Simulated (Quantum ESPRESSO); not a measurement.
# MgS: band edges, effective masses and transport, part 4 of 6

How do electrons and holes move in MgS? Find the band edges, their curvature and the transport coefficients against doping.

Quantum ESPRESSO 7.5; DFT LDA, scalar-relativistic, plane waves, GBRV ultrasoft pseudopotentials.

So far, gap on the ground-state mesh (eV): step 2 (a first look on a coarse mesh) 3.15; step 3 (relaxing cell and atoms, occupations fixed, SCF threshold …) 3.35. The relaxed cell has a = 3.984, c = 6.356 Å (conventional setting).

### 5. Bands over the whole zone

Transport needs the bands over the whole zone. They are solved at fixed density on 18×18×10 points, with empty bands.

nscf.in

```
 &control
  verbosity = 'high'
    calculation='nscf',
    prefix='x',
    outdir='./tmp',
    pseudo_dir='./pseudo',
 /
 &system
  nbnd = 26
    ibrav=0,
    nat=4,
    ntyp=2,
    ecutwfc=45.0,
    ecutrho=270.0,
    occupations='fixed',
 /
 &electrons
  diago_full_acc = .true.
  diago_thr_init = 1.0d-9
    conv_thr=1.0d-12,
    mixing_beta=0.7,
    electron_maxstep=100,
 /
ATOMIC_SPECIES
 Mg     24.3050  Mg.upf
 S      32.0600  S.upf
CELL_PARAMETERS angstrom
     3.984064570    0.000000000    0.000000000
    -1.992032285    3.450301127    0.000000000
     0.000000000    0.000000000    6.356290860
ATOMIC_POSITIONS crystal
 Mg     0.666666667   0.333333333   0.496539184
 Mg     0.333333333   0.666666667   0.996539184
 S      0.333333333   0.666666667   0.378459815
 S      0.666666667   0.333333333   0.878459816
K_POINTS automatic
 18 18 10 0 0 0
```

Launch:

```sh
OMP_NUM_THREADS=1 mpirun -n 4 pw.x -nk 4 -in nscf.in > nscf.out
```

Log:

```text
[banner, memory and clock lines left out]
Program PWSCF v.7.5

     Atomic positions and unit cell read from directory:
     ./tmp/x.save/

     Message from routine setup:
     using ibrav=0 with symmetry is DISCOURAGED, use correct ibrav instead

     G-vector sticks info

     bravais-lattice index     =            0
     lattice parameter (alat)  =       7.5288  a.u.
     unit-cell volume          =     589.6356 (a.u.)^3
     number of atoms/cell      =            4
     number of atomic types    =            2
     number of electrons       =        32.00
     number of Kohn-Sham states=           26
     kinetic-energy cutoff     =      45.0000  Ry
     charge density cutoff     =     270.0000  Ry
     Exchange-correlation=  SLA  PZ   NOGX NOGC
                           (   1   1   0   0   0   0   0)

     celldm(1)=   7.528791  celldm(2)=   0.000000  celldm(3)=   0.000000
     celldm(4)=   0.000000  celldm(5)=   0.000000  celldm(6)=   0.000000

     crystal axes: (cart. coord. in units of alat)
               a(1) = (   1.000000   0.000000   0.000000 )
               a(2) = (  -0.500000   0.866025   0.000000 )
               a(3) = (   0.000000   0.000000   1.595429 )

     reciprocal axes: (cart. coord. in units 2 pi/alat)
               b(1) = (  1.000000  0.577350 -0.000000 )
               b(2) = (  0.000000  1.154701  0.000000 )
               b(3) = (  0.000000 -0.000000  0.626791 )

     PseudoPot. # 1 for Mg read from file:
     ./pseudo/Mg.upf
     Pseudo is Ultrasoft, Zval = 10.0
     Using radial grid of  821 points,  7 beta functions with:
                l(1) =   0
                l(2) =   0
                l(3) =   0
                l(4) =   1
                l(5) =   1
                l(6) =   2
                l(7) =   2
     Q(r) pseudized with  8 coefficients,  rinner =    1.200   1.200   1.200
                                                       1.200   1.200

     PseudoPot. # 2 for S  read from file:
     ./pseudo/S.upf
     Pseudo is Ultrasoft + core correction, Zval =  6.0
     Using radial grid of  907 points,  6 beta functions with:
                l(1) =   0
                l(2) =   0
                l(3) =   1
                l(4) =   1
                l(5) =   2
                l(6) =   2
     Q(r) pseudized with  8 coefficients,  rinner =    1.300   1.300   1.300
                                                       1.300   1.300

     atomic species   valence    mass     pseudopotential
     Mg               10.00    24.30500     Mg( 1.00)
     S                 6.00    32.06000     S ( 1.00)

     12 Sym. Ops. (no inversion) found ( 6 have fractional translation)

   Cartesian axes

     site n.     atom                  positions (alat units)
         1        Mg     tau(   1) = (   0.5000000   0.2886751   0.7921929  )
         2        Mg     tau(   2) = (  -0.0000000   0.5773503   1.5899072  )
         3        S      tau(   3) = (  -0.0000000   0.5773503   0.6038056  )
         4        S      tau(   4) = (   0.5000000   0.2886751   1.4015200  )

   Crystallographic axes

     site n.     atom                  positions (cryst. coord.)
         1        Mg     tau(   1) = (  0.6666667  0.3333333  0.4965392  )
         2        Mg     tau(   2) = (  0.3333333  0.6666667  0.9965392  )
         3        S      tau(   3) = (  0.3333333  0.6666667  0.3784598  )
         4        S      tau(   4) = (  0.6666667  0.3333333  0.8784598  )

     number of k points=   222
                       cart. coord. in units 2pi/alat
        k(    1) = (   0.0000000   0.0000000   0.0000000), wk =   0.0006173
        k(    2) = (   0.0000000   0.0000000   0.0626791), wk =   0.0012346
        k(    3) = (   0.0000000   0.0000000   0.1253582), wk =   0.0012346
        k(    4) = (   0.0000000   0.0000000   0.1880372), wk =   0.0012346
        k(    5) = (   0.0000000   0.0000000   0.2507163), wk =   0.0012346
        k(    6) = (   0.0000000   0.0000000  -0.3133954), wk =   0.0006173
        [...]

                       cryst. coord.
        k(    1) = (   0.0000000   0.0000000   0.0000000), wk =   0.0006173
        k(    2) = (   0.0000000   0.0000000   0.1000000), wk =   0.0012346
        k(    3) = (   0.0000000   0.0000000   0.2000000), wk =   0.0012346
        k(    4) = (   0.0000000   0.0000000   0.3000000), wk =   0.0012346
        k(    5) = (   0.0000000   0.0000000   0.4000000), wk =   0.0012346
        k(    6) = (   0.0000000   0.0000000  -0.5000000), wk =   0.0006173
        [...]

     Dense  grid:    44151 G-vectors     FFT dimensions: (  40,  40,  64)

     Smooth grid:    24045 G-vectors     FFT dimensions: (  36,  36,  54)

     Dynamical RAM for                 wfc:       1.19 MB

     Dynamical RAM for     wfc (w. buffer):       1.19 MB

     Dynamical RAM for           str. fact:       1.35 MB

     Dynamical RAM for           local pot:       0.00 MB

     Dynamical RAM for          nlocal pot:       3.39 MB

     Dynamical RAM for                qrad:       3.52 MB

     Dynamical RAM for          rho,v,vnew:       4.36 MB

     Dynamical RAM for           G-vectors:       2.71 MB

     Dynamical RAM for          h,s,v(r/c):       0.12 MB

     Dynamical RAM for          <psi|beta>:       0.03 MB

     Dynamical RAM for                 psi:       2.39 MB

     Dynamical RAM for                hpsi:       2.39 MB

     Dynamical RAM for                spsi:       2.39 MB

     Dynamical RAM for      wfcinit/wfcrot:       2.40 MB

     Dynamical RAM for           addusdens:      35.37 MB

     The potential is recalculated from file :
     ./tmp/x.save/charge-density

     Starting wfcs are   18 randomized atomic wfcs +    8 random wfcs

     Band Structure Calculation
     Davidson diagonalization with overlap

     Computing kpt #:     1  of    56 on this pool

     Computing kpt #:     2  of    56 on this pool

     Computing kpt #:     3  of    56 on this pool

     Computing kpt #:     4  of    56 on this pool

     Computing kpt #:     5  of    56 on this pool

     Computing kpt #:     6  of    56 on this pool

     Computing kpt #:     7  of    56 on this pool

     Computing kpt #:     8  of    56 on this pool

     Computing kpt #:     9  of    56 on this pool

     Computing kpt #:    10  of    56 on this pool

     Computing kpt #:    11  of    56 on this pool

     Computing kpt #:    12  of    56 on this pool

     Computing kpt #:    13  of    56 on this pool

     Computing kpt #:    14  of    56 on this pool

     Computing kpt #:    15  of    56 on this pool

     Computing kpt #:    16  of    56 on this pool

[...]
Computing kpt #:    49  of    56 on this pool

     Computing kpt #:    50  of    56 on this pool

     Computing kpt #:    51  of    56 on this pool

     Computing kpt #:    52  of    56 on this pool

     Computing kpt #:    53  of    56 on this pool

     Computing kpt #:    54  of    56 on this pool

     Computing kpt #:    55  of    56 on this pool

     Computing kpt #:    56  of    56 on this pool

     ethr =  1.00E-09,  avg # of iterations = 41.1

     End of band structure calculation

          k = 0.0000 0.0000 0.0000 (  2941 PWs)   bands (ev):

   -69.8542 -69.8540 -37.2977 -37.2942 -37.2929 -37.2929 -37.2922 -37.2922
    -8.2787  -7.4652  -0.1944   2.6467   2.6467   3.0877   3.0877   3.2325
     6.5810   7.7964  10.5917  10.5917  11.3455  11.6515  11.6515  12.3298
    12.4076  12.4076

          k = 0.0000 0.0000 0.0627 (  2971 PWs)   bands (ev):

   -69.8542 -69.8541 -37.2976 -37.2943 -37.2929 -37.2929 -37.2923 -37.2923
    -8.2618  -7.4891  -0.1309   2.6567   2.6567   3.0762   3.0762   3.0843
     6.7253   7.8238  10.5762  10.5762  11.2639  11.5726  11.5726  12.2057
    12.5215  12.5215

          k = 0.0000 0.0000 0.1254 (  2978 PWs)   bands (ev):

   -69.8542 -69.8541 -37.2974 -37.2946 -37.2928 -37.2928 -37.2923 -37.2923
    -8.2121  -7.5571   0.0548   2.6862   2.6862   2.7082   3.0428   3.0428
     7.0817   7.8998  10.5515  10.5515  11.0603  11.3775  11.3775  11.8835
    12.8383  12.8383

          k = 0.0000 0.0000 0.1880 (  2954 PWs)   bands (ev):

   -69.8541 -69.8541 -37.2970 -37.2950 -37.2927 -37.2927 -37.2924 -37.2924
    -8.1327  -7.6588   0.3503   2.2204   2.7326   2.7326   2.9916   2.9916
     7.5076   8.0029  10.5562  10.5562  10.8336  11.1406  11.1406  11.4658
    13.3091  13.3091

     [... levels at further points cut ...]
          k = 0.3333 0.5774-0.3134 (  3024 PWs)   bands (ev):

   -69.8540 -69.8540 -37.2964 -37.2964 -37.2940 -37.2940 -37.2939 -37.2939
    -7.3273  -7.3273   0.2747   0.2747   1.0991   1.0991   2.6867   2.6867
     8.8814   8.8814   9.4472   9.4472  11.6430  11.6430  12.4031  12.4031
    13.9309  13.9309

     highest occupied, lowest unoccupied level (ev):     3.2325    6.5810

     XML data file, pseudopotentials, collected wavefunctions
```

The job ended after 72 s (4 MPI ranks of Arm Neoverse V1, shared host; peak memory 0.09 GiB).

Numbers from this step:

```yaml
gap_on_the_band_mesh: 3.349 eV
```

### 6. Bands along a path

The levels are followed along a path through the zone.

A path through the symmetry points, for the eye.

bands.in, as its differences from nscf.in of step 5:

```diff
@@ -2,3 +2,3 @@
   verbosity = 'high'
-    calculation='nscf',
+    calculation='bands',
     prefix='x',
@@ -35,3 +35,12 @@
  S      0.666666667   0.333333333   0.878459816
-K_POINTS automatic
- 18 18 10 0 0 0
+K_POINTS crystal
+ 75
+   0.000000000  0.000000000  0.000000000 1
+   0.062500000  0.000000000  0.000000000 1
+   0.125000000  0.000000000  0.000000000 1
+   0.187500000  0.000000000  0.000000000 1
+   0.250000000  0.000000000  0.000000000 1
+   0.312500000  0.000000000  0.000000000 1
+   0.375000000  0.000000000  0.000000000 1
+   0.437500000  0.000000000  0.000000000 1
+      [... 67 more points cut here ...]
```

Launch:

```sh
OMP_NUM_THREADS=1 mpirun -n 4 pw.x -nk 4 -in bands.in > bands.out
```

Log:

```text
[banner, memory and clock lines left out]
Program PWSCF v.7.5

     Atomic positions and unit cell read from directory:
     ./tmp/x.save/

     Message from routine setup:
     using ibrav=0 with symmetry is DISCOURAGED, use correct ibrav instead

     G-vector sticks info

     bravais-lattice index     =            0
     lattice parameter (alat)  =       7.5288  a.u.
     unit-cell volume          =     589.6356 (a.u.)^3
     number of atoms/cell      =            4
     number of atomic types    =            2
     number of electrons       =        32.00
     number of Kohn-Sham states=           26
     kinetic-energy cutoff     =      45.0000  Ry
     charge density cutoff     =     270.0000  Ry
     Exchange-correlation=  SLA  PZ   NOGX NOGC
                           (   1   1   0   0   0   0   0)

     celldm(1)=   7.528791  celldm(2)=   0.000000  celldm(3)=   0.000000
     celldm(4)=   0.000000  celldm(5)=   0.000000  celldm(6)=   0.000000

     crystal axes: (cart. coord. in units of alat)
               a(1) = (   1.000000   0.000000   0.000000 )
               a(2) = (  -0.500000   0.866025   0.000000 )
               a(3) = (   0.000000   0.000000   1.595429 )

     reciprocal axes: (cart. coord. in units 2 pi/alat)
               b(1) = (  1.000000  0.577350 -0.000000 )
               b(2) = (  0.000000  1.154701  0.000000 )
               b(3) = (  0.000000 -0.000000  0.626791 )

     PseudoPot. # 1 for Mg read from file:
     ./pseudo/Mg.upf
     Pseudo is Ultrasoft, Zval = 10.0
     Using radial grid of  821 points,  7 beta functions with:
                l(1) =   0
                l(2) =   0
                l(3) =   0
                l(4) =   1
                l(5) =   1
                l(6) =   2
                l(7) =   2
     Q(r) pseudized with  8 coefficients,  rinner =    1.200   1.200   1.200
                                                       1.200   1.200

     PseudoPot. # 2 for S  read from file:
     ./pseudo/S.upf
     Pseudo is Ultrasoft + core correction, Zval =  6.0
     Using radial grid of  907 points,  6 beta functions with:
                l(1) =   0
                l(2) =   0
                l(3) =   1
                l(4) =   1
                l(5) =   2
                l(6) =   2
     Q(r) pseudized with  8 coefficients,  rinner =    1.300   1.300   1.300
                                                       1.300   1.300

     atomic species   valence    mass     pseudopotential
     Mg               10.00    24.30500     Mg( 1.00)
     S                 6.00    32.06000     S ( 1.00)

     12 Sym. Ops. (no inversion) found ( 6 have fractional translation)

   Cartesian axes

     site n.     atom                  positions (alat units)
         1        Mg     tau(   1) = (   0.5000000   0.2886751   0.7921929  )
         2        Mg     tau(   2) = (  -0.0000000   0.5773503   1.5899072  )
         3        S      tau(   3) = (  -0.0000000   0.5773503   0.6038056  )
         4        S      tau(   4) = (   0.5000000   0.2886751   1.4015200  )

   Crystallographic axes

     site n.     atom                  positions (cryst. coord.)
         1        Mg     tau(   1) = (  0.6666667  0.3333333  0.4965392  )
         2        Mg     tau(   2) = (  0.3333333  0.6666667  0.9965392  )
         3        S      tau(   3) = (  0.3333333  0.6666667  0.3784598  )
         4        S      tau(   4) = (  0.6666667  0.3333333  0.8784598  )

     number of k points=    75
                       cart. coord. in units 2pi/alat
        k(    1) = (   0.0000000   0.0000000   0.0000000), wk =   0.0266667
        k(    2) = (   0.0625000   0.0360844   0.0000000), wk =   0.0266667
        k(    3) = (   0.1250000   0.0721688   0.0000000), wk =   0.0266667
        k(    4) = (   0.1875000   0.1082532   0.0000000), wk =   0.0266667
        k(    5) = (   0.2500000   0.1443376   0.0000000), wk =   0.0266667
        k(    6) = (   0.3125000   0.1804220   0.0000000), wk =   0.0266667
        [...]

                       cryst. coord.
        k(    1) = (   0.0000000   0.0000000   0.0000000), wk =   0.0266667
        k(    2) = (   0.0625000   0.0000000   0.0000000), wk =   0.0266667
        k(    3) = (   0.1250000   0.0000000   0.0000000), wk =   0.0266667
        k(    4) = (   0.1875000   0.0000000   0.0000000), wk =   0.0266667
        k(    5) = (   0.2500000   0.0000000   0.0000000), wk =   0.0266667
        k(    6) = (   0.3125000   0.0000000   0.0000000), wk =   0.0266667
        [...]

     Dense  grid:    44151 G-vectors     FFT dimensions: (  40,  40,  64)

     Smooth grid:    24045 G-vectors     FFT dimensions: (  36,  36,  54)

     Dynamical RAM for                 wfc:       1.19 MB

     Dynamical RAM for     wfc (w. buffer):       1.19 MB

     Dynamical RAM for           str. fact:       1.35 MB

     Dynamical RAM for           local pot:       0.00 MB

     Dynamical RAM for          nlocal pot:       3.39 MB

     Dynamical RAM for                qrad:       3.52 MB

     Dynamical RAM for          rho,v,vnew:       4.36 MB

     Dynamical RAM for           G-vectors:       2.71 MB

     Dynamical RAM for          h,s,v(r/c):       0.12 MB

     Dynamical RAM for          <psi|beta>:       0.03 MB

     Dynamical RAM for                 psi:       2.39 MB

     Dynamical RAM for                hpsi:       2.39 MB

     Dynamical RAM for                spsi:       2.39 MB

     Dynamical RAM for      wfcinit/wfcrot:       2.40 MB

     Dynamical RAM for           addusdens:      35.37 MB

     The potential is recalculated from file :
     ./tmp/x.save/charge-density

     Starting wfcs are   18 randomized atomic wfcs +    8 random wfcs

     Band Structure Calculation
     Davidson diagonalization with overlap

     Computing kpt #:     1  of    19 on this pool

     Computing kpt #:     2  of    19 on this pool

     Computing kpt #:     3  of    19 on this pool

     Computing kpt #:     4  of    19 on this pool

     Computing kpt #:     5  of    19 on this pool

     Computing kpt #:     6  of    19 on this pool

     Computing kpt #:     7  of    19 on this pool

     Computing kpt #:     8  of    19 on this pool

     Computing kpt #:     9  of    19 on this pool

     Computing kpt #:    10  of    19 on this pool

     Computing kpt #:    11  of    19 on this pool

     Computing kpt #:    12  of    19 on this pool

     Computing kpt #:    13  of    19 on this pool

     Computing kpt #:    14  of    19 on this pool

     Computing kpt #:    15  of    19 on this pool

     Computing kpt #:    16  of    19 on this pool

     Computing kpt #:    17  of    19 on this pool

     Computing kpt #:    18  of    19 on this pool

     Computing kpt #:    19  of    19 on this pool

     ethr =  1.00E-09,  avg # of iterations = 46.6

     End of band structure calculation

          k = 0.0000 0.0000 0.0000 (  2941 PWs)   bands (ev):

   -69.8542 -69.8540 -37.2977 -37.2942 -37.2929 -37.2929 -37.2922 -37.2922
    -8.2787  -7.4652  -0.1944   2.6467   2.6467   3.0877   3.0877   3.2325
     6.5810   7.7964  10.5917  10.5917  11.3455  11.6515  11.6515  12.3298
    12.4076  12.4076

          k = 0.0625 0.0361 0.0000 (  2964 PWs)   bands (ev):

   -69.8542 -69.8540 -37.2977 -37.2943 -37.2930 -37.2929 -37.2923 -37.2923
    -8.2572  -7.4542  -0.1621   2.5071   2.6093   2.9297   3.0797   3.2168
     6.7646   7.9524  10.4382  10.6840  11.4175  11.4960  11.7437  12.0502
    12.2894  12.3093

          k = 0.1250 0.0722 0.0000 (  2980 PWs)   bands (ev):

   -69.8542 -69.8540 -37.2976 -37.2943 -37.2932 -37.2930 -37.2926 -37.2923
    -8.1944  -7.4232  -0.0664   2.1407   2.5109   2.5512   3.0518   3.1665
     7.2111   8.3284  10.1429  10.9416  10.9802  11.5463  11.6550  11.8983
    12.1640  12.2062

          k = 0.1875 0.1083 0.0000 (  2988 PWs)   bands (ev):

   -69.8541 -69.8540 -37.2974 -37.2944 -37.2936 -37.2931 -37.2930 -37.2924
    -8.0954  -7.3780   0.0881   1.6585   2.0951   2.3793   3.0016   3.0768
     7.7336   8.6309  10.0509  10.3142  11.2118  11.2124  11.8331  11.8582
    12.2321  12.5676

     [... levels at further points cut ...]
          k = 0.3333 0.5774 0.0000 (  2994 PWs)   bands (ev):

   -69.8540 -69.8540 -37.2958 -37.2958 -37.2944 -37.2944 -37.2944 -37.2935
    -7.3357  -7.3357   0.5875   0.8223   0.8223   1.7917   1.7948   1.7948
     7.8094  10.1154  10.5357  10.5357  11.1473  11.1473  12.5771  13.5171
    13.5171  14.6151

     XML data file, pseudopotentials, collected wavefunctions
```

Elapsed: 27 s, on 4 MPI ranks; peak memory 0.09 GiB.

The electronic bands at the labelled points (eV, zero at the Fermi or highest occupied level of the dense run; v1 is the highest filled band, c1 the lowest empty one):

```tsv
point	v4	v3	v2	v1	c1	c2	c3	c4
Γ	-0.59	-0.14	-0.14	0.00	3.35	4.56	7.36	7.36
M	-2.00	-1.30	-1.01	-0.48	4.51	5.02	5.70	7.34
K	-2.41	-1.44	-1.44	-1.44	4.58	6.88	7.30	7.30
Γ	-0.59	-0.14	-0.14	0.00	3.35	4.56	7.36	7.36
A	-0.37	-0.37	-0.37	-0.37	4.84	4.84	7.50	7.50
L	-0.93	-0.93	-0.85	-0.85	4.45	4.45	6.15	6.15
H	-2.13	-2.13	-0.55	-0.55	5.65	5.65	6.21	6.21
A	-0.37	-0.37	-0.37	-0.37	4.84	4.84	7.50	7.50
jump to L	-0.93	-0.93	-0.85	-0.85	4.45	4.45	6.15	6.15
M	-2.00	-1.30	-1.01	-0.48	4.51	5.02	5.70	7.34
jump to H	-2.13	-2.13	-0.55	-0.55	5.65	5.65	6.21	6.21
K	-2.41	-1.44	-1.44	-1.44	4.58	6.88	7.30	7.30
```

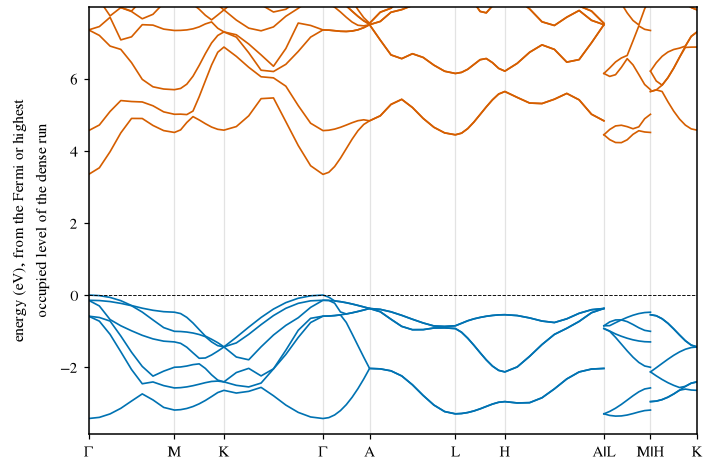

Electronic bands along the path; lines of filled and empty bands in two colours.

The path shows a direct gap of 3.35 eV (valence top at Γ, conduction bottom at Γ).

(Continued in part 5 of 6.)

[Launcher and loader lines and one remark on files are left out of these logs.]

[Logs are printed without paths, hosts, clocks, repeated set-up lines and the standing remarks that a program may print on its own settings, such as how far it seeks lower states.]

[Hosts, paths, dates, database ids (printed as entryN), source tags and the programs' standing remarks are cut or masked in the printed files.]
